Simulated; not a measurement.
# AlN: X-ray emission and the states behind it

AlN in the hexagonal space group P6₃mc; a = 3.113 Å and c = 4.981 Å. A PBE calculation by the program (a plane-wave cutoff of 1240 eV and 12 × 12 × 6 k-points); the density of states was taken on 18 × 18 × 10 k-points. Each emission line was made from the density of states around the emitting atom, broadened by 0.3 eV (Gaussian, full width), by the core hole's lifetime and by 0.05 eV more for each eV of depth, for the lifetime of the hole that is left in the band, without transition matrix elements; energies count from the valence-band top, not from the core level.

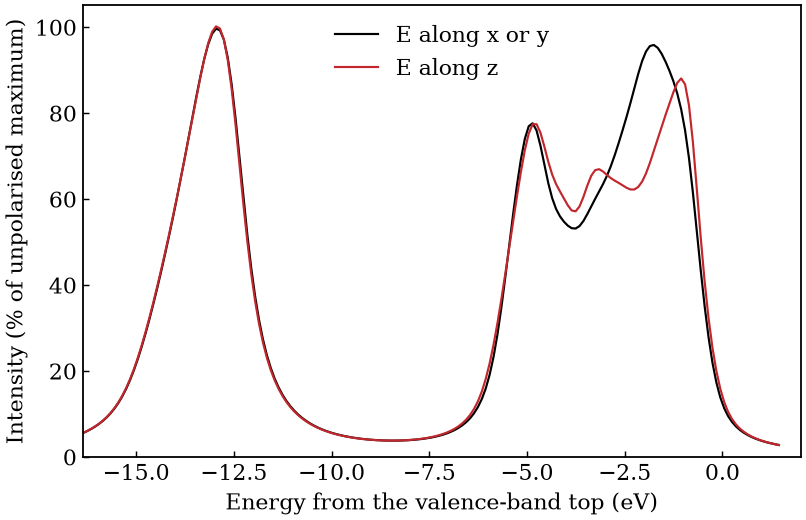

Peaks of over 60 % of a curve's maximum lie at −13.0, −4.9 and −1.8 eV with E along x or y; −13.0, −4.8, −3.2 and −1.1 eV with E along z. The Al K-beta line shows p states of Al, and light polarised along an axis picks the p orbitals that point along it. The difference between the curves is the anisotropy of these orbitals in the crystal.

Cost of the run (SCF and DOS, PBE, AlN, 4 atoms, k-mesh 12×12×6, cutoff 1240 eV, dense mesh 18×18×10): 16 s of wall time on 4 threads of Arm Neoverse V2, shared host.
